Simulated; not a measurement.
Geometry relaxation of SiH3F

System: SiH3F.
Method: RKS PBE0-D4/def2-TZVP.

Figures and captions count atoms from 1; the log counts them from 0 in places.

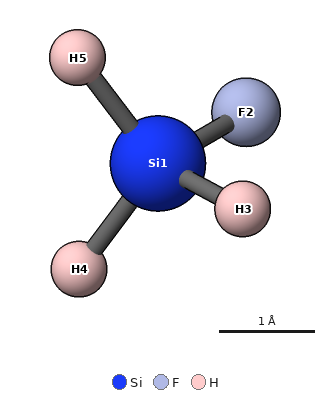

*The input geometry (ball-and-stick view, seen at a tilt; atoms are numbered from 1 in the order of the input).*

Input
```yaml
crystal:
  periodic: [false, false, false]
  atoms:
    - {symbol: Si, position_ang: [0.088517, 0.114616, 1.143602]}
    - {symbol: F, position_ang: [0.766432, 1.125228, 0.101260]}
    - {symbol: H, position_ang: [0.421181, 0.587802, 2.508754]}
    - {symbol: H, position_ang: [0.641109, -1.240270, 0.916545]}
    - {symbol: H, position_ang: [-1.377119, 0.130722, 0.933104]}
basis:
  gaussian: {orbitals: def2-TZVP}
hamiltonian: {xc: pbe0, dispersion: d4}
relax: {f_tol: 0.005, max_steps: 200}
```

Machine: 4 threads of Arm Neoverse V1, 23 GiB of memory available, shared host.

Run as:
```bash
dft run in.yaml --threads 4 --pin off --events-out ev --progress --plain --max-ram 9574MiB
```

What the program printed
```
Functional definition: PBE0
  name "PBE0"
  cite "Adamo & Barone, J. Chem. Phys. 110, 6158 (1999) doi:10.1063/1.478522"
  cite "Perdew, Burke & Ernzerhof, Phys. Rev. Lett. 77, 3865 (1996) doi:10.1103/PhysRevLett.77.3865"
  parent pbe
  parameter a = 0.25
  parameter kappa = 0.804
  parameter beta = 0.06672455060314922
  exchange = (1 - a)*pbe_x(kappa = kappa, mu = beta*pi^2/3) + a*exact_x
  correlation = pbe_c(beta = beta)
556 factors; their error is unknown
mean field evaluation 1: about -10638.8746 eV, gradient 3.0e1 eV
mean field evaluation 2: about -10637.2684 eV, gradient 4.6e1 eV
mean field evaluation 4: about -10640.1045 eV, gradient 4.5e-1 eV
mean field evaluation 8: about -10640.1490 eV, gradient 3.5e-3 eV
mean field -10640.14902030 eV, -391.0182643441 hartree, gradient 4.3e-5 eV, S^2 0.000000; 0 other end points of the search recorded, 0 dependent functions left out
the calculation of the forces begins
reference -10640.14904470 eV, -391.0182652407 hartree; 13, 13 occupied and 73, 73 virtual orbitals, 556 factors
relax step   1: F+E_penalty+E_count = -10640.18745970 eV  Δ(F+E_penalty+E_count) = +0.000e0 eV  max|allowed force component| = 1.206e-1 eV/Å  Δτ_max = 0.0000 Å  (20 SCF iters, accepted)
these checks for a lower state are left out or cut short: starts, cluster_reference, orbital_swaps, neighbouring_geometries, increment
556 factors; their error is unknown
mean field evaluation 16: about -10640.1496 eV, gradient 2.2e-5 eV
mean field -10640.14958372 eV, -391.0182850492 hartree, gradient 1.8e-5 eV, S^2 0.000000; 0 other end points of the search recorded, 0 dependent functions left out
the calculation of the forces begins
reference -10640.14960812 eV, -391.0182859459 hartree; 13, 13 occupied and 73, 73 virtual orbitals, 556 factors
relax step   2: F+E_penalty+E_count = -10640.18802612 eV  Δ(F+E_penalty+E_count) = -5.664e-4 eV  max|allowed force component| = 3.485e-2 eV/Å  Δτ_max = 0.0064 Å  (24 SCF iters, accepted)
these checks for a lower state are left out or cut short: starts, cluster_reference, orbital_swaps, neighbouring_geometries, increment
556 factors; their error is unknown
mean field -10640.14963721 eV, -391.0182870151 hartree, gradient 9.2e-6 eV, S^2 0.000000; 0 other end points of the search recorded, 0 dependent functions left out
the calculation of the forces begins
reference -10640.14966160 eV, -391.0182879113 hartree; 13, 13 occupied and 73, 73 virtual orbitals, 556 factors
relax step   3: F+E_penalty+E_count = -10640.18807994 eV  Δ(F+E_penalty+E_count) = -5.381e-5 eV  max|allowed force component| = 2.183e-2 eV/Å  Δτ_max = 0.0034 Å  (20 SCF iters, accepted)
these checks for a lower state are left out or cut short: starts, cluster_reference, orbital_swaps, neighbouring_geometries, increment
556 factors; their error is unknown
mean field -10640.14967690 eV, -391.0182884734 hartree, gradient 6.1e-5 eV, S^2 0.000000; 0 other end points of the search recorded, 0 dependent functions left out
the calculation of the forces begins
reference -10640.14970129 eV, -391.0182893699 hartree; 13, 13 occupied and 73, 73 virtual orbitals, 556 factors
relax step   4: F+E_penalty+E_count = -10640.18812282 eV  Δ(F+E_penalty+E_count) = -4.289e-5 eV  max|allowed force component| = 2.356e-3 eV/Å  Δτ_max = 0.0011 Å  (17 SCF iters, accepted)
556 factors; their error is unknown
mean field evaluation 32: about -10638.8770 eV, gradient 3.0e1 eV
```

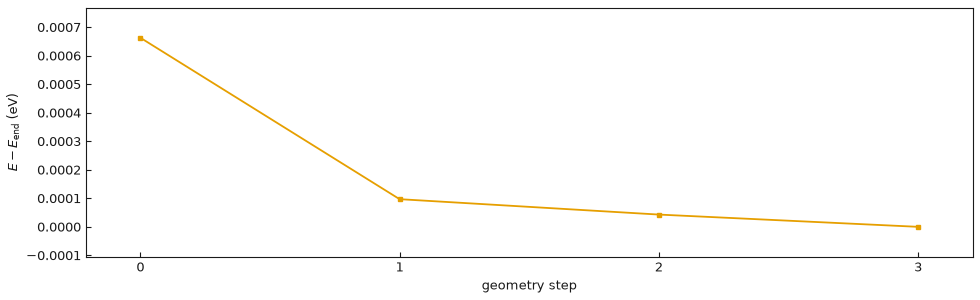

*Progress of the relaxation, step by step (the first geometry is step 0 here and step 1 in the log).*

F2 moves most after the best rigid fit: 0.007 Å. By element the largest moves are F 0.007 Å, Si 0.006 Å, H 0.006 Å. After 3 geometry steps the energy has fallen by 0.001 eV. Largest force component: 0.12 eV/Å at the start, 0.0024 eV/Å at the end. (Atoms are counted from 1 in the order of the input.)

```
mean field -10640.14967690 eV, -391.0182884734 hartree, gradient 6.1e-5 eV, S^2 0.000000; 1 other end points of the search recorded, 0 dependent functions left out
the calculation of the forces begins
reference -10640.14970129 eV, -391.0182893699 hartree; 13, 13 occupied and 73, 73 virtual orbitals, 556 factors
Total energy: -10640.18814722 eV, -391.0197022317 hartree
Atom 0 at     0.091046     0.118306     1.147192 Å, force     0.000855     0.001283    -0.001785 eV/Å
Atom 1 at     0.763417     1.120810     0.097171 Å, force    -0.000233    -0.000340    -0.000468 eV/Å
Atom 2 at     0.420070     0.586125     2.513996 Å, force     0.000076     0.000085     0.002356 eV/Å
Atom 3 at     0.640260    -1.237943     0.914173 Å, force     0.001142    -0.001526    -0.000065 eV/Å
Atom 4 at    -1.374673     0.130801     0.930733 Å, force    -0.001841     0.000498    -0.000038 eV/Å
Dipole moment:    -0.111083    -0.165625     0.173482 e Å
```

Trajectory as extended XYZ (Å, eV, eV/Å), 4 frames, from step=1 to step=4
```
5
Properties=species:S:1:pos:R:3:forces:R:3 step=1 energy=-10640.18746
Si    0.0885    0.1146    1.1436    0.0820   0.1206   0.0357
F     0.7664    1.1252    0.1013   -0.0503  -0.0744   0.0153
H     0.4212    0.5878    2.5088   -0.0164  -0.0241  -0.0002
H     0.6411   -1.2403    0.9165   -0.0041  -0.0135  -0.0255
H    -1.3771    0.1307    0.9331   -0.0112  -0.0086  -0.0253
5
Properties=species:S:1:pos:R:3:forces:R:3 step=2 energy=-10640.18803
Si    0.0910    0.1183    1.1482    0.0232   0.0347  -0.0349
F     0.7643    1.1221    0.0976   -0.0224  -0.0333   0.0307
H     0.4214    0.5881    2.5145   -0.0059  -0.0086  -0.0056
H     0.6375   -1.2384    0.9132    0.0125  -0.0032   0.0048
H    -1.3741    0.1281    0.9297   -0.0075   0.0104   0.0050
5
Properties=species:S:1:pos:R:3:forces:R:3 step=3 energy=-10640.18808
Si    0.0911    0.1183    1.1472    0.0006   0.0008  -0.0009
F     0.7632    1.1205    0.0974    0.0076   0.0114  -0.0122
H     0.4197    0.5855    2.5131    0.0049   0.0070   0.0202
H     0.6398   -1.2370    0.9145    0.0087  -0.0200  -0.0037
H    -1.3736    0.1307    0.9311   -0.0218   0.0008  -0.0034
5
Properties=species:S:1:pos:R:3:forces:R:3 step=4 energy=-10640.18812
Si    0.0910    0.1183    1.1472    0.0009   0.0013  -0.0018
F     0.7634    1.1208    0.0972   -0.0002  -0.0003  -0.0005
H     0.4201    0.5861    2.5140    0.0001   0.0001   0.0024
H     0.6403   -1.2379    0.9142    0.0011  -0.0015  -0.0001
H    -1.3747    0.1308    0.9307   -0.0018   0.0005   0.0000
```

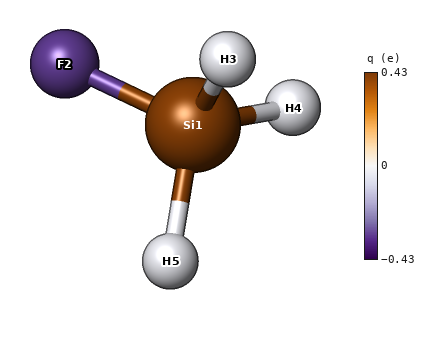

*Mulliken charges, as the colour of each atom (ball-and-stick view, seen at a tilt; atoms are numbered from 1 in the order of the input; Mulliken charges depend strongly on the basis).*

By element: Si +0.41, F −0.32 and H −0.03 e.

Results in brief

```json
{"quantity": "outcome", "value": "converged"}
{"quantity": "total energy", "value": "−10640.1881 eV"}
{"quantity": "mean-field energy", "value": "−10640.1497 eV"}
{"quantity": "dispersion energy", "value": "−0.0384 eV"}
{"quantity": "SCF solution under orbital rotations", "value": "stable"}
{"quantity": "largest force (length of the vector) at the end", "value": "0.002 eV/Å"}
{"quantity": "dipole moment", "value": "1.27 D"}
{"quantity": "wall time", "value": "2.1 s (CPU time 7 s)"}
{"quantity": "peak memory", "value": "0.44 GiB"}
```
